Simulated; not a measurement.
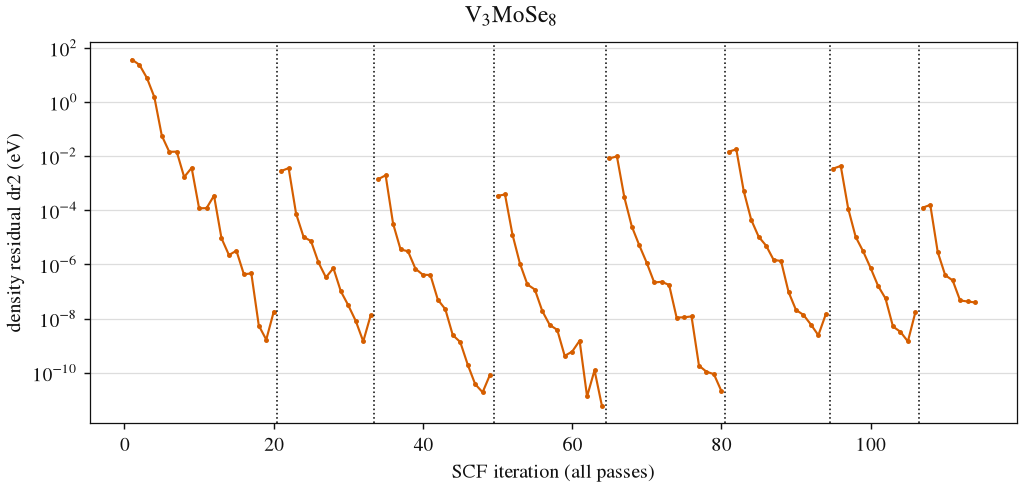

Figure. SCF iterations of a calculation: density residual dr2. The run: V3MoSe8 (P-6m2, 12 atoms in the cell), by DFT PBE, scalar-relativistic, plane waves, PAW; cutoff 420 eV, 6×6×6 k-mesh, Gaussian smearing of 0.1 eV, collinear spins. Each stretch between dotted lines is the SCF of one geometry step of a relaxation. dr2 is the charge part; the magnetisation has a residual of its own.

It did not finish: the time limit cut it off after 114 iterations in all. There are 8 passes, of 20, 13, 16, 15, 16, 14, 12 and 8 iterations. In pass 8, the residual is still falling at the last step (down to 4 × 10⁻⁸). The residual starts near 40 and ends near 4 × 10⁻⁸ eV.

Timing: the PBE cell relaxation behind this (12 atoms in its input) was stopped at its time limit after 39 min of wall time on one thread of Intel Xeon at 2.7 GHz, with a peak memory of 1.6 GiB. The host was shared, and the program was a development build.
